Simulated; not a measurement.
## Run report: Gd$_{2}$CuO$_{4}$, geometry relaxation (part 1 of 3)

System: Gd$_{2}$CuO$_{4}$ (I4/mmm, 7 atoms in the cell).
Method: DFT PBEsol, scalar-relativistic, plane waves, PAW, spin-polarised.

The structure derives from an entry of the Crystallography Open Database. Figures and captions count atoms from 1; the log counts them from 0 in places.

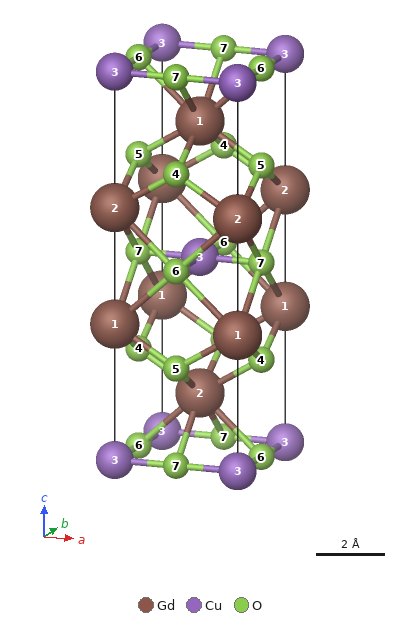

The starting structure (ball-and-stick view of the cell 2 times as large as that of the calculation, set on its symmetry axes, seen slightly off an axis; atoms are numbered from 1 in the order of the input). An atom can appear more than once, as a periodic image.

**Input file**
```yaml
crystal:
  lattice:
    - [-1.95146191, 1.95146191, 5.91960169]
    - [1.95146191, -1.95146191, 5.91960169]
    - [1.95146191, 1.95146191, -5.91960169]
  atoms:
    - { symbol: Gd, position: [0.35, 0.35, 0.0], spin: 7.46 }
    - { symbol: Gd, position: [0.65, 0.65, 0.0], spin: 7.46 }
    - { symbol: Cu, position: [0.0, 0.0, 0.0] }
    - { symbol: O, position: [0.75, 0.25, 0.5] }
    - { symbol: O, position: [0.25, 0.75, 0.5] }
    - { symbol: O, position: [0.5, 0.0, 0.5] }
    - { symbol: O, position: [0.0, 0.5, 0.5] }
basis:
  ecutwfc: 420
kpoints:
  mp_grid: { grid: [12, 12, 12] }
hamiltonian:
  xc: pbesol
scf:
  occupations: { method: gaussian, width: 0.05 }
  lower_state_search: "off"
output:
  forces: true
  stress: true
  eigenvalues: true
  populations: true
  hubbard: { sites: [{ species: Gd, l: f }] }
magnetization:
  spin_polarized: true
relax:
  adjacent_minimum: "off"
  f_tol: 0.005
  max_steps: 80
  cell: { stress_tol: 0.05 }
```

Run on 8 threads of Arm Neoverse V1, 24 GiB of memory available, shared host.

Launched with:
```bash
dft run input.yaml --threads 8 --pin off --max-ram 14336MiB --backend cpu --events-out ev --progress --plain --runs-dir out
```

**The program's output**
```
basis.fft_grid_basis auto: the FFT boxes are laid along the combinations [[1, 0, 1], [0, 1, 1], [0, 0, 1]] of the cell's own vectors, 3.903, 3.903 and 6.531 Å long. The dense box has 27×27×45 points. Along the cell's own vectors, as sized, it would have 45×45×45, 2.78 times as many. Of the 16 symmetry operations that the crystal satisfies within crystal.symmetry.tolerance (time reversal apart; of a slab, those that keep its plane) the dense box along the cell's own vectors carries 16, and the one as laid loses 12 of those. basis.fft_grid_basis: typed keeps the cell's own vectors: state it where this run's energies or levels are differenced outside the engine with another run's, or held beside a run that keeps those vectors.
Gd: projections on atomic orbitals take those of the free atom [Kr 4d10] 4f7 5s2 5p6 5d1 6s2, of charge +0.00 (hamiltonian.pseudopotentials.projection_atoms); the dataset's partial waves leave at most 2.5e-4 of an orbital's norm unspanned inside its sphere
Engine: dft, aarch64-unknown-linux-gnu
Pseudopotentials: kind: paw
Pseudopotential: Gd, paw, valence charge 18, recommended cutoff 420 eV (normal), Gd.paw
Pseudopotential: Cu, paw, valence charge 19, recommended cutoff 420 eV (normal), Cu.paw
Pseudopotential: O, paw, valence charge 6, recommended cutoff 420 eV (normal), O.paw
Functional definition: PBEsol
  exchange = pbesol_x
  correlation = pbesol_c
Crystal: 7 atoms, lattice volume = 90.172 Å³
Basis set: ecut = 420 eV, 1783 PW (Γ), FFT grids on a1+a3, a2+a3, a3, exchange–correlation on 54×54×90 points (8 copies of the dense FFT grid, shifted against one another)
Bands: 57, of which v1, the nominal top of the filled ones, is band 40 counted from 1 (39 counted from 0)
Symmetry: 16 space group operations
Space group: I4/mmm (ITA 139), of the structure as read, at distance tolerance 4.5e-5 Å
Magnetic group: BNS 139.531 (UNI 1191), of the structure as read, at distance tolerance 4.5e-5 Å
k-points: 163 of 1728
Non-local potential: Gd, projectors of the file, l = 0: 3, l = 1: 2, l = 2: 2, l = 3: 3
Non-local potential: Cu, projectors of the file, l = 0: 3, l = 1: 2, l = 2: 3, l = 3: 1
Non-local potential: O, projectors of the file, l = 0: 2, l = 1: 2, l = 2: 1
PAW form: soft (Blöchl's): semilocal exchange-correlation on the pseudo side does not see the compensation charge
PAW frozen core: Gd, regenerated for the run's functional, and the local potential with it (the file was generated under x = pbe(κ = 0.804, μ = 0.2195149727645171), c = pbe(β = 0.06672455060314922))
PAW frozen core: Cu, regenerated for the run's functional, and the local potential with it (the file was generated under x = pbe(κ = 0.804, μ = 0.2195149727645171), c = pbe(β = 0.06672455060314922))
PAW frozen core: O, regenerated for the run's functional, and the local potential with it (the file was generated under x = pbe(κ = 0.804, μ = 0.2195149727645171), c = pbe(β = 0.06672455060314922))
PAW one-centre angular grid: Gd, 590 points (default); XC on 64 Gauss nodes
PAW one-centre angular grid: Cu, 590 points (default); XC on 64 Gauss nodes
PAW one-centre angular grid: O, 110 points (default); XC on 64 Gauss nodes
Initial density: superposition of atomic densities (chi_scale 0.1, normalization cell, long waves kept (reshape's long-wave potential 0.03 eV rms))
Starting moments: Σ|m| = 14.92 μB on 2 of 7 sites
Initial wavefunctions: pseudopotential atomic-orbital guess
Functional: x = pbesol(κ = 0.804, μ = 0.12345679012345678), c = pbesol(β = 0.046)
SCF iter   1: F=—  HF=-27321.117001 eV  |F-HF|=—  |Δ(HF+E_count)|=         —  Δρ=7.37e-1 (↑5.12e-1 ↓7.37e-1)  dr2=1.54e3  dr2_m=3.38e1  M=3.334 μB ∫|m|=3.353 μB  β_m=0.03  ethr=3.10e-3  ⟨swp⟩=6.0  Hψ=59924  notcnv=0  defer=38
Mixer restart at iter 1: flushing history
preconditioner: auto → Kerker (q_TF=auto, 2.669 Å⁻¹)  [metal: Δε(μ)=0.001 eV  Ē_g=11.882 eV  σ=0.050 eV  W_gap=0.01  n_scr=32 (ndim 8)  ℏωp=32.0 eV  f_vac=0.000  D(μ)=10.12/eV (n_scr^D=136)]
spin=Collinear: Kerker preconditioning applied to the charge; magnetization (m = ρ↑ − ρ↓) channel mixes plain (no charge-response kernel on spin).
SCF iter   2: F=—  HF=-27293.324243 eV  |F-HF|=—  |Δ(HF+E_count)|=    2.78e1  Δρ=2.23e-1 (↑2.23e-1 ↓1.60e-1)  dr2=8.08e1  dr2_m=1.80e1  M=12.040 μB ∫|m|=12.172 μB  β_m=0.62  ethr=3.10e-3  ⟨swp⟩=3.0  Hψ=39288  notcnv=0  defer=3129
Mixer restart at iter 2: flushing history
SCF iter   3: F=—  HF=-27294.725239 eV  |F-HF|=—  |Δ(HF+E_count)|=    1.40e0  Δρ=1.79e-1 (↑1.21e-1 ↓1.79e-1)  dr2=5.52e0  dr2_m=1.69e1  M=13.960 μB ∫|m|=14.138 μB  β_m=0.39  ethr=3.10e-3  ⟨swp⟩=3.9  Hψ=42027  notcnv=0  defer=2138
Mixer restart at iter 3: flushing history
SCF iter   4: F=—  HF=-27291.933701 eV  |F-HF|=—  |Δ(HF+E_count)|=    2.79e0  Δρ=1.18e-1 (↑7.59e-2 ↓1.18e-1)  dr2=2.74e0  dr2_m=7.11e0  M=13.982 μB ∫|m|=14.056 μB  β_m=0.72  ethr=3.10e-3  ⟨swp⟩=2.8  Hψ=36472  notcnv=0  defer=2156
Mixer restart at iter 4: flushing history
SCF iter   5: F=—  HF=-27290.310653 eV  |F-HF|=—  |Δ(HF+E_count)|=    1.62e0  Δρ=4.56e-2 (↑2.62e-2 ↓4.56e-2)  dr2=1.81e0  dr2_m=7.61e-1  M=13.974 μB ∫|m|=13.976 μB  β_m=1.00  ethr=3.10e-3  ⟨swp⟩=2.7  Hψ=36799  notcnv=0  defer=2175
SCF iter   6: F=—  HF=-27292.498803 eV  |F-HF|=—  |Δ(HF+E_count)|=    2.19e0  Δρ=1.62e-2 (↑1.62e-2 ↓1.60e-2)  dr2=1.34e0  dr2_m=7.97e-3  M=13.977 μB ∫|m|=13.979 μB  β_m=0.30  ethr=2.29e-3  ⟨swp⟩=2.4  Hψ=27706  notcnv=0  defer=2193
Mixer restart at iter 6: flushing history
spin-set hold released at iteration 6 (site moments contracting): the magnetisation degrees of freedom join the quasi-Newton model from the next iteration; the mixer history was flushed
SCF iter   7: F=—  HF=-27294.745133 eV  |F-HF|=—  |Δ(HF+E_count)|=    2.25e0  Δρ=1.27e-2 (↑1.26e-2 ↓1.27e-2)  dr2=9.23e-1  dr2_m=5.56e-3  M=13.982 μB ∫|m|=13.985 μB  β_m=0.65  ethr=1.70e-3  ⟨swp⟩=1.8  Hψ=18639  notcnv=0  defer=2193
SCF iter   8: F=—  HF=-27296.837423 eV  |F-HF|=—  |Δ(HF+E_count)|=    2.09e0  Δρ=6.44e-3 (↑6.44e-3 ↓5.07e-3)  dr2=2.33e-1  dr2_m=1.81e-3  M=13.984 μB ∫|m|=13.992 μB  β_m=0.70  ethr=1.17e-3  ⟨swp⟩=3.1  Hψ=38768  notcnv=0  defer=2090
SCF iter   9: F=—  HF=-27296.832196 eV  |F-HF|=—  |Δ(HF+E_count)|=   5.23e-3  Δρ=9.24e-3 (↑9.14e-3 ↓9.24e-3)  dr2=2.32e-1  dr2_m=1.67e-4  M=13.979 μB ∫|m|=13.992 μB  β_m=0.62  ethr=2.95e-4  ⟨swp⟩=2.8  Hψ=35961  notcnv=0  defer=2096
SCF iter  10: F=—  HF=-27296.788881 eV  |F-HF|=—  |Δ(HF+E_count)|=   4.33e-2  Δρ=3.00e-3 (↑3.00e-3 ↓2.96e-3)  dr2=7.79e-2  dr2_m=3.50e-5  M=13.981 μB ∫|m|=13.994 μB  β_m=0.62  ethr=2.94e-4  ⟨swp⟩=2.4  Hψ=36414  notcnv=0  defer=2096
SCF iter  11: F=—  HF=-27296.771149 eV  |F-HF|=—  |Δ(HF+E_count)|=   1.77e-2  Δρ=1.35e-3 (↑1.35e-3 ↓1.27e-3)  dr2=2.08e-2  dr2_m=1.72e-5  M=13.978 μB ∫|m|=13.996 μB  β_m=0.75  ethr=9.86e-5  ⟨swp⟩=2.7  Hψ=26982  notcnv=0  defer=2098
SCF iter  12: F=—  HF=-27296.766681 eV  |F-HF|=—  |Δ(HF+E_count)|=   4.47e-3  Δρ=1.13e-3 (↑1.12e-3 ↓1.13e-3)  dr2=6.98e-3  dr2_m=1.23e-5  M=13.976 μB ∫|m|=13.998 μB  β_m=0.75  ethr=2.63e-5  ⟨swp⟩=2.1  Hψ=26654  notcnv=0  defer=2107
SCF iter  13: F=—  HF=-27296.764930 eV  |F-HF|=—  |Δ(HF+E_count)|=   1.75e-3  Δρ=5.44e-4 (↑4.90e-4 ↓5.44e-4)  dr2=1.12e-3  dr2_m=1.85e-6  M=13.975 μB ∫|m|=13.999 μB  β_m=0.66  ethr=8.83e-6  ⟨swp⟩=2.2  Hψ=30486  notcnv=0  defer=2092
SCF iter  14: F=—  HF=-27296.764667 eV  |F-HF|=—  |Δ(HF+E_count)|=   2.63e-4  Δρ=1.73e-4 (↑1.73e-4 ↓1.67e-4)  dr2=2.14e-4  dr2_m=1.63e-7  M=13.975 μB ∫|m|=14.000 μB  β_m=0.83  ethr=1.41e-6  ⟨swp⟩=2.0  Hψ=27380  notcnv=0  defer=2087
SCF iter  15: F=—  HF=-27296.764732 eV  |F-HF|=—  |Δ(HF+E_count)|=   6.46e-5  Δρ=1.20e-4 (↑1.20e-4 ↓1.20e-4)  dr2=8.21e-5  dr2_m=3.87e-8  M=13.975 μB ∫|m|=14.000 μB  β_m=0.91  ethr=2.70e-7  ⟨swp⟩=2.0  Hψ=26930  notcnv=0  defer=2087
SCF iter  16: F=—  HF=-27296.764738 eV  |F-HF|=—  |Δ(HF+E_count)|=   6.22e-6  Δρ=7.21e-5 (↑7.13e-5 ↓7.21e-5)  dr2=2.31e-5  dr2_m=1.39e-8  M=13.975 μB ∫|m|=14.000 μB  β_m=0.91  ethr=1.04e-7  ⟨swp⟩=2.0  Hψ=24510  notcnv=0  defer=2087
SCF iter  17: F=—  HF=-27296.764739 eV  |F-HF|=—  |Δ(HF+E_count)|=   3.47e-7  Δρ=5.60e-5 (↑5.60e-5 ↓5.47e-5)  dr2=7.75e-6  dr2_m=7.87e-8  M=13.975 μB ∫|m|=14.000 μB  β_m=0.84  ethr=2.93e-8  ⟨swp⟩=2.0  Hψ=24932  notcnv=0  defer=2087
SCF iter  18: F=—  HF=-27296.764739 eV  |F-HF|=—  |Δ(HF+E_count)|=   4.27e-7  Δρ=5.44e-5 (↑5.44e-5 ↓5.38e-5)  dr2=6.72e-6  dr2_m=3.86e-9  M=13.975 μB ∫|m|=14.000 μB  β_m=0.64  ethr=9.82e-9  ⟨swp⟩=2.0  Hψ=29430  notcnv=0  defer=2087
SCF iter  19: F=—  HF=-27296.764737 eV  |F-HF|=—  |Δ(HF+E_count)|=   1.59e-6  Δρ=1.07e-5 (↑1.07e-5 ↓1.04e-5)  dr2=2.55e-7  dr2_m=2.67e-9  M=13.975 μB ∫|m|=14.000 μB  β_m=0.81  ethr=8.50e-9  ⟨swp⟩=2.0  Hψ=28872  notcnv=0  defer=2087
iter 20 did not close the SCF: its close was put off until two iterations running show no level that it waits for move by more than its bar (scf_convergence_deferred on its scf_iter line)
SCF iter  20: F=-27296.764737 eV  HF=-27296.764738 eV  |F-HF|=6.95e-8  |Δ(HF+E_count)|=   6.69e-8  Δρ=6.19e-6 (↑6.19e-6 ↓6.00e-6)  dr2=8.54e-8  dr2_m=5.57e-10  M=13.975 μB ∫|m|=14.000 μB  β_m=0.91  ethr=1.27e-10  ⟨swp⟩=12.3  Hψ=94991  notcnv=0
iter 21 did not close the SCF: its close was put off until two iterations running show no level that it waits for move by more than its bar (scf_convergence_deferred on its scf_iter line)
SCF iter  21: F=-27296.764738 eV  HF=-27296.764738 eV  |F-HF|=6.86e-9  |Δ(HF+E_count)|=   1.16e-9  Δρ=1.62e-6 (↑1.62e-6 ↓1.30e-6)  dr2=6.11e-9  dr2_m=1.19e-10  M=13.975 μB ∫|m|=14.000 μB  β_m=0.75  ethr=1.08e-10  ⟨swp⟩=2.1  Hψ=59544  notcnv=0
SCF iter  22: F=-27296.764738 eV  HF=-27296.764738 eV  |F-HF|=5.53e-10  |Δ(HF+E_count)|=   2.07e-9  Δρ=6.41e-7 (↑4.94e-7 ↓6.41e-7)  dr2=1.61e-9  dr2_m=1.28e-11  M=13.975 μB ∫|m|=14.000 μB  ethr=7.74e-12  ⟨swp⟩=1.7  Hψ=49428  notcnv=0
SCF 1 converged in 22 iterations: F = -27296.764738 eV  dr2 = 1.61e-9
  greatest PAW one-centre occupation: 1.000 electrons in one spin orbital (limit 2), on the Cu atom at site 2 (counted from 0), in its partial waves of l = 0
relax step   1: F+E_penalty+E_count = -27296.76473755 eV  Δ(F+E_penalty+E_count) = +0.000e0 eV  max|allowed force component| = 2.986e-1 eV/Å  Δτ_max = 0.0000 Å  P = -5.133 GPa  Ω = 90.172 Å³  (22 SCF iters, dr2 threshold 1.00e-7 eV, accepted)
Crystal: 7 atoms, lattice volume = 86.909 Å³
Basis set: ecut = 420 eV, 1687 PW (Γ), FFT grids on a1+a3, a2+a3, a3, exchange–correlation on 54×54×90 points (8 copies of the dense FFT grid, shifted against one another)
Initial density: handed on by an earlier stage of this run
Starting moments: Σ|m| = 14.92 μB on 2 of 7 sites; this step starts from the density that it was given
Initial wavefunctions: those handed on with the density
iter 1 solved again at ethr=7.28e-5 eV; its pass at ethr=3.10e-3 eV (dr2=5.75e-2 eV) is discarded
```

Time and hardware: the PBEsol cell relaxation behind this (7 atoms in its input) took 2.9 min (wall time) on 8 threads of Arm Neoverse V1. The machine was shared with other jobs. The program was a development build.
